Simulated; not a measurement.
**CoC35: geometry relaxation (part 1 of 2)**

- system: CoC35 (defect cell, 36 atoms in the cell)
- method: DFT PBE+D3(BJ), scalar-relativistic, plane waves, PAW, spin-polarised

The structure derives from a Materials Project entry. It belongs to a series of runs on one base structure; here: Co on a C site (i), charge +0, atoms relaxed at the host's cell, started again with a moment of 3 μB. Figures and captions count atoms from 1; the log counts them from 0 in places.

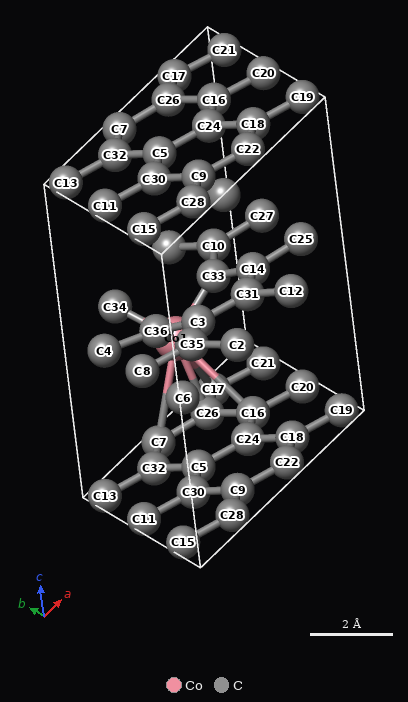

**Figure 1.** The starting structure (ball-and-stick view of the cell of the calculation, seen slightly off an axis; atoms are numbered from 1 in the order of the input). An atom can appear more than once, as a periodic image.

## Summary

| quantity | value |
| --- | --- |
| outcome | converged |
| electrons treated | 157 |
| free energy | −13909.6664 eV |
| Fermi energy | 7.619 eV |
| gap on the k-point mesh | none (metallic) |
| net moment of the cell | 0.19 μB |
| integrated absolute moment | 0.26 μB |
| final volume | 319.56 Å³ |
| largest force (length of the vector) at the end | 0.013 eV/Å |
| hardware | 4 threads of Arm Neoverse N1, 24 GiB of memory available, shared host |
| wall time | 2.7 min (CPU time 11 min) |
| peak memory | 1.4 GiB |

## Notes

Warnings of the run: some starting moments were not kept.

## Input
```yaml
crystal:
  lattice:
    - [0.0, 7.3947702679, 0.0]
    - [6.404025475, 3.6973851339, -0.0323746821]
    - [0.6685385148, 3.6973851339, -6.7513570695]
  atoms:
    - { symbol: Co, position: [0.4625222007, 0.7413047188, 0.3336508799], spin: 3.0 }
    - { symbol: C, position: [0.3862215655, 0.0570109521, 0.504416548] }
    - { symbol: C, position: [0.3861989263, 0.3886553343, 0.5045481898] }
    - { symbol: C, position: [0.052200436, 0.7225726664, 0.5047435398] }
    - { symbol: C, position: [0.3872400707, 0.5539078563, 1.0044849094] }
    - { symbol: C, position: [0.0523509344, 0.0570109521, 0.504416548] }
    - { symbol: C, position: [0.3833891955, 0.8879235768, 1.0089010799] }
    - { symbol: C, position: [0.0474425206, 0.3880517799, 0.5170631789] }
    - { symbol: C, position: [0.3869573758, 0.2209832175, 1.0051020308] }
    - { symbol: C, position: [0.7204833577, 0.7225726664, 0.5047435398] }
    - { symbol: C, position: [0.0543671635, 0.5539078563, 1.0044849094] }
    - { symbol: C, position: [0.7168744279, 0.0554535602, 0.5107975839] }
    - { symbol: C, position: [0.054460593, 0.887653689, 1.0034251249] }
    - { symbol: C, position: [0.7205975496, 0.3886553343, 0.5045481898] }
    - { symbol: C, position: [0.0539290687, 0.2206394249, 1.0045570072] }
    - { symbol: C, position: [0.7195851946, 0.5514970775, 1.0093325332] }
    - { symbol: C, position: [0.7197861478, 0.8879235768, 1.0089010799] }
    - { symbol: C, position: [0.7208744993, 0.2206394249, 1.0045570072] }
    - { symbol: C, position: [0.9429326222, 0.1095934296, 0.004541326] }
    - { symbol: C, position: [0.9429177767, 0.4422690026, 0.0058759505] }
    - { symbol: C, position: [0.9433777156, 0.7761534951, 0.0048950234] }
    - { symbol: C, position: [0.6090075343, 0.1100458094, 0.0057625216] }
    - { symbol: C, position: [0.9407800791, 0.9452165104, 0.5054978723] }
    - { symbol: C, position: [0.6089372702, 0.4422690026, 0.0058759505] }
    - { symbol: C, position: [0.9370275019, 0.2773242515, 0.5161946794] }
    - { symbol: C, position: [0.6040406112, 0.774908375, 0.0170104026] }
    - { symbol: C, position: [0.9369204788, 0.6097176966, 0.5164413457] }
    - { symbol: C, position: [0.2751841347, 0.1100458094, 0.0057625216] }
    - { symbol: C, position: [0.6085055382, 0.9452165104, 0.5054978723] }
    - { symbol: C, position: [0.276446852, 0.4429731989, 0.0041330972] }
    - { symbol: C, position: [0.6086127931, 0.277453305, 0.5053211088] }
    - { symbol: C, position: [0.2755737659, 0.7761534951, 0.0048950234] }
    - { symbol: C, position: [0.631635494, 0.6089219011, 0.4779384431] }
    - { symbol: C, position: [0.2816608754, 0.9591283904, 0.4775498589] }
    - { symbol: C, position: [0.2694535672, 0.2773242515, 0.5161946794] }
    - { symbol: C, position: [0.2815041618, 0.6089219011, 0.4779384431] }
  host:
    lattice:
      - [2.1346751583, -1.2324617113, -0.0107915607]
      - [2.1346751583, 1.2324617113, -0.0107915607]
      - [-1.4016068366, 0.0, 3.3810743151]
    atoms:
      - { symbol: C, position: [0.833371533, 0.833371533, 0.0001140594] }
      - { symbol: C, position: [0.166628467, 0.166628467, 0.9998859406] }
basis:
  ecutwfc: 420
  xc_grid: 2
kpoints:
  mp_grid: { grid: [3, 3, 3], shift: [0.0, 0.0, 0.0] }
hamiltonian:
  xc: pbe
  dispersion: d3bj
scf:
  occupations: { method: gaussian, width: 0.01 }
output:
  forces: true
  stress: false
  eigenvalues: true
  populations: true
  charged_corrections: { defect_position: [0.38891418, 0.72222868, 0.49994297] }
magnetization:
  spin_polarized: true
relax:
  adjacent_minimum: "off"
  f_tol: 0.025
  max_steps: 45
```

Run as:
```bash
dft run input.yaml --threads 4 --pin off --max-ram 10240MiB --backend cpu --events-out ev --progress --plain --runs-dir out
```

## The program's output
```
Engine: dft, aarch64-unknown-linux-gnu
Pseudopotentials: kind: paw
Pseudopotential: Co, paw, valence charge 17, recommended cutoff 420 eV (normal), Co.paw
Pseudopotential: C, paw, valence charge 4, recommended cutoff 420 eV (normal), C.paw
Functional definition: PBE
  parameter kappa = 0.804
  parameter beta = 0.06672455060314922
  exchange = pbe_x(kappa = kappa, mu = beta*pi^2/3)
  correlation = pbe_c(beta = beta)
Crystal: 36 atoms, lattice volume = 319.559 Å³
Basis set: ecut = 420 eV, 6241 PW (Γ), exchange–correlation on 100×100×108 points (8 copies of the dense FFT grid, shifted against one another)
Bands: 116, of which v1, the nominal top of the filled ones, is band 79 counted from 1 (78 counted from 0)
Symmetry: 2 space group operations
Space group: Cm (ITA 8), of the structure as read, at distance tolerance 6.8e-5 Å
Magnetic group: BNS 8.32 (UNI 39), of the structure as read, at distance tolerance 6.8e-5 Å
k-points: 10 of 27 (time reversal used)
Non-local potential: Co, projectors of the file, l = 0: 3, l = 1: 2, l = 2: 3, l = 3: 1
Non-local potential: C, projectors of the file, l = 0: 2, l = 1: 2, l = 2: 1
PAW form: soft (Blöchl's): semilocal exchange-correlation on the pseudo side does not see the compensation charge
PAW one-centre angular grid: Co, 590 points (default); XC on 64 Gauss nodes
PAW one-centre angular grid: C, 110 points (default); XC on 64 Gauss nodes
Initial density: superposition of atomic densities (chi_scale 0.1, normalization cell, long waves kept (reshape's long-wave potential 0.24 eV rms))
Starting moments: Σ|m| = 3 μB on 1 of 36 sites
Initial wavefunctions: pseudopotential atomic-orbital guess
Functional: x = pbe(κ = 0.804, μ = 0.2195149727645171), c = pbe(β = 0.06672455060314922)
SCF iter   1: F=—  HF=-13923.613642 eV  |F-HF|=—  |Δ(HF+E_count)|=         —  Δρ=7.78e-2 (↑6.64e-2 ↓7.78e-2)  dr2=6.40e1  dr2_m=9.47e-1  M=2.224 μB ∫|m|=2.589 μB  β_m=0.30  ethr=3.10e-3  ⟨swp⟩=5.4  Hψ=9647  notcnv=0  defer=345
Mixer restart at iter 1: flushing history
preconditioner: auto → Kerker (q_TF=auto, 2.424 Å⁻¹)  [metal: Δε(μ)=0.005 eV  Ē_g=15.464 eV  σ=0.010 eV  W_gap=0.26  n_scr=70 (ndim 8)  ℏωp=25.4 eV  f_vac=0.000  D(μ)=27.48/eV (n_scr^D=322)]
spin=Collinear: Kerker preconditioning applied to the charge; magnetization (m = ρ↑ − ρ↓) channel mixes plain (no charge-response kernel on spin).
SCF iter   2: F=—  HF=-13917.911322 eV  |F-HF|=—  |Δ(HF+E_count)|=    5.70e0  Δρ=5.90e-2 (↑5.07e-2 ↓5.90e-2)  dr2=3.27e1  dr2_m=1.94e0  M=1.555 μB ∫|m|=2.169 μB  β_m=0.65  ethr=3.10e-3  ⟨swp⟩=2.5  Hψ=4415  notcnv=0  defer=603
SCF iter   3: F=—  HF=-13911.238210 eV  |F-HF|=—  |Δ(HF+E_count)|=    6.67e0  Δρ=5.45e-2 (↑2.40e-2 ↓5.45e-2)  dr2=1.68e1  dr2_m=7.67e-1  M=0.778 μB ∫|m|=1.631 μB  β_m=0.61  ethr=3.10e-3  ⟨swp⟩=3.0  Hψ=4419  notcnv=0  defer=592
SCF iter   4: F=—  HF=-13909.700364 eV  |F-HF|=—  |Δ(HF+E_count)|=    1.54e0  Δρ=2.64e-2 (↑2.64e-2 ↓1.50e-2)  dr2=2.89e0  dr2_m=1.58e-1  M=0.767 μB ∫|m|=1.386 μB  β_m=0.58  ethr=3.10e-3  ⟨swp⟩=3.5  Hψ=4521  notcnv=0  defer=594
SCF iter   5: F=—  HF=-13909.510588 eV  |F-HF|=—  |Δ(HF+E_count)|=   1.90e-1  Δρ=9.92e-3 (↑9.92e-3 ↓5.32e-3)  dr2=4.65e-1  dr2_m=8.82e-2  M=0.547 μB ∫|m|=1.104 μB  β_m=0.79  ethr=1.84e-3  ⟨swp⟩=2.0  Hψ=4394  notcnv=0  defer=608
SCF iter   6: F=—  HF=-13909.636264 eV  |F-HF|=—  |Δ(HF+E_count)|=   1.26e-1  Δρ=4.05e-3 (↑4.05e-3 ↓1.46e-3)  dr2=7.56e-2  dr2_m=9.66e-3  M=0.413 μB ∫|m|=0.703 μB  β_m=0.88  ethr=2.96e-4  ⟨swp⟩=2.0  Hψ=4176  notcnv=0  defer=608
preconditioner: auto → Resta (q_TF=auto, 2.424 Å⁻¹)  ε∞=3.9  [insulator: Δε(μ)=0.033 eV  Ē_g=14.971 eV  σ=0.010 eV  W_gap=0.54  n_scr=70 (ndim 8)  ℏωp=25.4 eV  f_vac=0.006  D(μ)=5.21/eV (n_scr^D=22)  ε∞_Penn≈3.9]
spin=Collinear: Resta preconditioning applied to the charge; magnetization (m = ρ↑ − ρ↓) channel mixes plain (no charge-response kernel on spin).
SCF iter   7: F=—  HF=-13909.664421 eV  |F-HF|=—  |Δ(HF+E_count)|=         —  Δρ=3.17e-3 (↑3.17e-3 ↓3.10e-3)  dr2=6.81e-3  dr2_m=2.73e-2  M=0.186 μB ∫|m|=0.385 μB  β_m=0.88  ethr=4.81e-5  ⟨swp⟩=2.1  Hψ=3646  notcnv=0  defer=608
Mixer restart at iter 7: flushing history
SCF iter   8: F=—  HF=-13909.666832 eV  |F-HF|=—  |Δ(HF+E_count)|=   2.41e-3  Δρ=1.84e-3 (↑6.04e-4 ↓1.84e-3)  dr2=1.27e-2  dr2_m=1.52e-3  M=0.185 μB ∫|m|=0.325 μB  β_m=0.94  ethr=4.33e-6  ⟨swp⟩=2.2  Hψ=4408  notcnv=0  defer=608
SCF iter   9: F=—  HF=-13909.672662 eV  |F-HF|=—  |Δ(HF+E_count)|=   5.83e-3  Δρ=2.85e-3 (↑2.85e-3 ↓2.55e-3)  dr2=6.09e-2  dr2_m=1.26e-4  M=0.185 μB ∫|m|=0.295 μB  β_m=0.94  ethr=4.33e-6  ⟨swp⟩=3.2  Hψ=4381  notcnv=0  defer=608
SCF iter  10: F=—  HF=-13909.666734 eV  |F-HF|=—  |Δ(HF+E_count)|=   5.93e-3  Δρ=4.59e-4 (↑4.51e-4 ↓4.59e-4)  dr2=1.95e-3  dr2_m=3.65e-5  M=0.185 μB ∫|m|=0.283 μB  β_m=0.73  ethr=4.33e-6  ⟨swp⟩=3.2  Hψ=4636  notcnv=0  defer=608
SCF iter  11: F=—  HF=-13909.666357 eV  |F-HF|=—  |Δ(HF+E_count)|=   3.77e-4  Δρ=1.05e-4 (↑1.05e-4 ↓8.85e-5)  dr2=4.45e-5  dr2_m=1.78e-5  M=0.185 μB ∫|m|=0.278 μB  β_m=0.87  ethr=1.24e-6  ⟨swp⟩=2.0  Hψ=3647  notcnv=0  defer=608
SCF iter  12: F=—  HF=-13909.666419 eV  |F-HF|=—  |Δ(HF+E_count)|=   6.17e-5  Δρ=6.62e-5 (↑6.62e-5 ↓6.31e-5)  dr2=3.00e-5  dr2_m=2.20e-6  M=0.185 μB ∫|m|=0.266 μB  β_m=0.77  ethr=2.83e-8  ⟨swp⟩=2.0  Hψ=3892  notcnv=0  defer=608
SCF iter  13: F=—  HF=-13909.666417 eV  |F-HF|=—  |Δ(HF+E_count)|=   1.85e-6  Δρ=2.47e-5 (↑2.47e-5 ↓1.37e-5)  dr2=3.26e-6  dr2_m=4.22e-7  M=0.185 μB ∫|m|=0.262 μB  β_m=0.82  ethr=1.91e-8  ⟨swp⟩=2.0  Hψ=3892  notcnv=0  defer=608
SCF iter  14: F=—  HF=-13909.666418 eV  |F-HF|=—  |Δ(HF+E_count)|=   1.09e-6  Δρ=2.55e-5 (↑2.55e-5 ↓1.63e-5)  dr2=4.02e-6  dr2_m=1.50e-7  M=0.185 μB ∫|m|=0.261 μB  β_m=0.91  ethr=2.07e-9  ⟨swp⟩=1.6  Hψ=3029  notcnv=0  defer=608
SCF iter  15: F=-13909.666418 eV  HF=-13909.666418 eV  |F-HF|=1.02e-7  |Δ(HF+E_count)|=   1.15e-8  Δρ=4.35e-6 (↑3.18e-6 ↓4.35e-6)  dr2=1.43e-7  dr2_m=7.78e-9  M=0.185 μB ∫|m|=0.261 μB  ethr=2.07e-9  ⟨swp⟩=17.6  Hψ=17217  notcnv=0
SCF 1 converged in 15 iterations: F = -13909.666418 eV  dr2 = 1.43e-7
  greatest PAW one-centre occupation: 1.000 electrons in one spin orbital (limit 2), on the Co atom at site 0 (counted from 0), in its partial waves of l = 1
relax step   1: F+E_penalty+E_count = -13909.66641827 eV  Δ(F+E_penalty+E_count) = +0.000e0 eV  max|allowed force component| = 1.330e-2 eV/Å  Δτ_max = 0.0000 Å  (15 SCF iters, dr2 threshold 1.56e-5 eV, accepted)
Initial density: handed on by an earlier stage of this run
Starting moments: Σ|m| = 3 μB on 1 of 36 sites; this step starts from the density that it was given
Initial wavefunctions: those handed on with the density
iter 1 solved again at ethr=3.49e-11 eV; its pass at ethr=3.10e-3 eV (dr2=5.49e-8 eV) is discarded
SCF iter   1: F=—  HF=-13909.666418 eV  |F-HF|=—  |Δ(HF+E_count)|=         —  Δρ=2.77e-6 (↑2.27e-6 ↓2.77e-6)  dr2=5.42e-8  dr2_m=8.51e-9  M=0.185 μB ∫|m|=0.261 μB  β_m=0.65  ethr=3.49e-11  ⟨swp⟩=1.0  Hψ=5520  notcnv=0
preconditioner: auto → Resta (q_TF=auto, 2.424 Å⁻¹)  ε∞=3.9  [insulator: Δε(μ)=0.017 eV  Ē_g=14.869 eV  σ=0.010 eV  W_gap=0.68  n_scr=70 (ndim 8)  ℏωp=25.4 eV  f_vac=0.020  D(μ)=8.79/eV (n_scr^D=64)  ε∞_Penn≈3.9]
spin=Collinear: Resta preconditioning applied to the charge; magnetization (m = ρ↑ − ρ↓) channel mixes plain (no charge-response kernel on spin).
iter 2 did not close the SCF: its close was put off for a magnetic moment that had not settled (scf_convergence_deferred on its scf_iter line)
SCF iter   2: F=-13909.666418 eV  HF=-13909.666418 eV  |F-HF|=2.89e-8  |Δ(HF+E_count)|=   1.73e-9  Δρ=2.49e-6 (↑1.65e-6 ↓2.49e-6)  dr2=4.05e-8  dr2_m=3.76e-9  M=0.185 μB ∫|m|=0.261 μB  β_m=0.50  ethr=3.45e-11  ⟨swp⟩=2.0  Hψ=7041  notcnv=0
iter 3 did not close the SCF: its close was put off for a magnetic moment that had not settled (scf_convergence_deferred on its scf_iter line)
SCF iter   3: F=-13909.666418 eV  HF=-13909.666418 eV  |F-HF|=3.87e-9  |Δ(HF+E_count)|=  1.46e-11  Δρ=1.38e-6 (↑8.77e-7 ↓1.38e-6)  dr2=7.88e-9  dr2_m=2.27e-9  M=0.185 μB ∫|m|=0.261 μB  β_m=0.75  ethr=2.58e-11  ⟨swp⟩=2.0  Hψ=5885  notcnv=0
iter 4 did not close the SCF: its close was put off for a magnetic moment that had not settled (scf_convergence_deferred on its scf_iter line)
SCF iter   4: F=-13909.666418 eV  HF=-13909.666418 eV  |F-HF|=5.34e-9  |Δ(HF+E_count)|=   3.19e-9  Δρ=1.09e-6 (↑7.87e-7 ↓1.09e-6)  dr2=6.80e-9  dr2_m=6.70e-10  M=0.185 μB ∫|m|=0.261 μB  β_m=0.74  ethr=5.02e-12  ⟨swp⟩=1.9  Hψ=6194  notcnv=0
SCF iter   5: F=-13909.666418 eV  HF=-13909.666418 eV  |F-HF|=2.92e-9  |Δ(HF+E_count)|=  8.69e-10  Δρ=6.19e-7 (↑6.19e-7 ↓5.48e-7)  dr2=3.15e-9  dr2_m=9.42e-11  M=0.185 μB ∫|m|=0.261 μB  ethr=4.33e-12  ⟨swp⟩=1.6  Hψ=5898  notcnv=0
the starting moments were not kept: the SCF closed with an absolute magnetisation of 2.6e-1 μB, where they sum to 3 μB in size (1 site). That is at most 0.1 of that sum.
SCF 2 converged in 5 iterations: F = -13909.666418 eV  dr2 = 3.15e-9
relax step   2: F+E_penalty+E_count = -13909.66641837 eV  Δ(F+E_penalty+E_count) = -9.932e-8 eV  max|allowed force component| = 1.325e-2 eV/Å  Δτ_max = 0.0000 Å  (5 SCF iters, accepted)
```

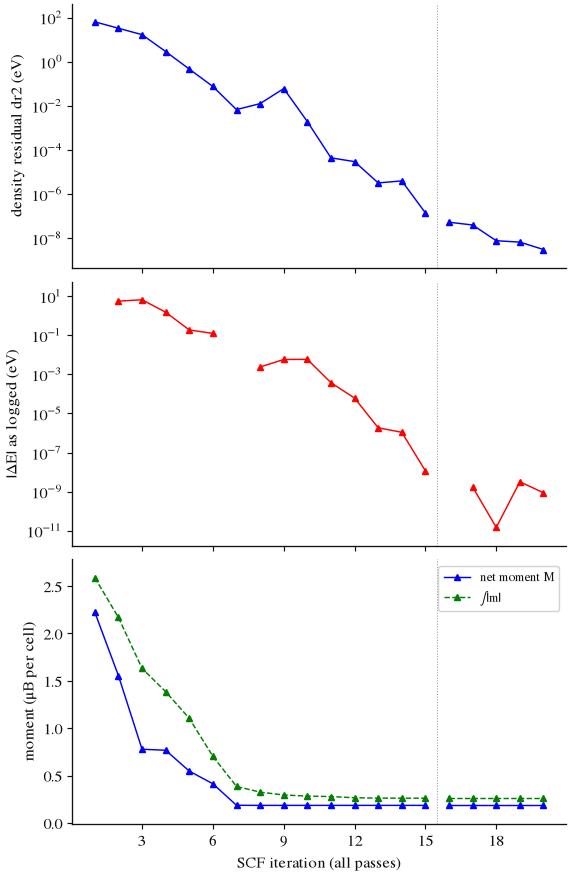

**Figure 2.** Convergence of the self-consistent field: density residual dr2, size of the energy change and magnetic moment against the SCF iteration. The dotted lines part the SCF passes of the relaxation: geometry steps, rejected trials and re-solves on a re-selected basis. The passes take 15 and 5 iterations. The net moment goes from 2.2 to 0.2 μB per cell.

```
SCF converged after 5 iterations
Magnetization: 0.1852 μB (78.5926 up, 78.4074 down)
Absolute magnetization: 0.2606 μB (∫|ρ↑−ρ↓|, with the PAW one-centre terms)
Spin contamination: 0.0006 ħ² per cell (⟨S²⟩ above its minimum at these occupations)
Per-site moments (μB) at R_I (Å): [(0.05519702729772592, 0.7357093229267069), (-0.002313543916088356, 0.579514106902831), (-0.0018563972068803317, 0.5794189957560102), (-0.002222418808257225, 0.5795555397334696), (0.0017595802194184241, 0.5862504310106672), (-0.002313543916088377, 0.5795141069028318), (0.0016472403518153081, 0.5859476032562387), (-0.0017526152458557452, 0.5853959029650478), (0.0003190531154165509, 0.5861550226723843), (-0.0022224188082572314, 0.5795555397334715), (0.0017595802194183773, 0.5862504310106671), (-0.00239443943582461, 0.5850667317689217), (0.00027043763177553597, 0.5858545094525993), (-0.0018563972068803643, 0.5794189957560103), (0.0006450598916203341, 0.5858730813097162), (0.0020193416874768047, 0.5860005745418939), (0.0016472403518153506, 0.5859476032562382), (0.0006450598916203427, 0.5858730813097162), (-0.00010962233574973754, 0.5865879108502284), (-3.153390790246688e-5, 0.5858730813097162), (-0.00020341173098883364, 0.5858545094525993), (1.994047860615648e-6, 0.5859136097479046), (0.0100363608688729, 0.5854408039060582), (-3.1533907902474403e-5, 0.5858730813097162), (0.0037962526298244694, 0.5854656930661858), (-0.0008001502594599129, 0.5927951176617834), (0.0016161711442870745, 0.5853959029650478), (1.9940478606093312e-6, 0.5859136097479042), (0.010036360868872905, 0.5854408039060585), (-0.00034048608242087067, 0.5861550226723843), (0.0035955311220131187, 0.5850667317689217), (-0.00020341173098881155, 0.5858545094525994), (0.005899195770017114, 0.5794189957560103), (0.007976959248993748, 0.579514106902831), (0.003796252629824477, 0.5854656930661855), (0.005899195770017159, 0.5794189957560102)]
Free energy (F): -13909.666418 eV
Harris-Foulkes:  -13909.666418 eV  (|F-HF|=2.92e-9)
Internal energy: -13909.665979 eV  (E = F + TS)
E sigma→0 (E₀):  -13909.666199 eV
Entropy (-TS):   -0.000440 eV (-0.012 meV/atom)
Fermi energy:    7.619173 eV
--- Per-component energies (eV) ---
  E_band       = -680.068589
  E_kinetic    = 3646.554130
  E_local      = -10343.583990  (includes V_loc(G=0)·N_el)
  E_nonlocal   = 1413.927161
  E_hartree    = 3812.942650
  E_xc         = -1841.285356
  E_vxc        = -2288.425553  (∫ρ·V_xc dr)
  E_paw        = -4995.971242  (= ΣΔE_a)
  E_vpaw       = -734.421252  (= ΣTr[D̂ρ^β])
  E_aug_tail   = 0.000389  (compensation charges beyond the density's cutoff)
  E_ewald      = -5596.437310
  E_disp       = -5.812410  (pairwise vdW)
  E_smearing   = -0.000440  (= −TS)
  E_closure    = -0.000000  (closes the sum)
  Σ components = -13909.666418   (vs F -13909.666418, Δ=0.00e0)
```
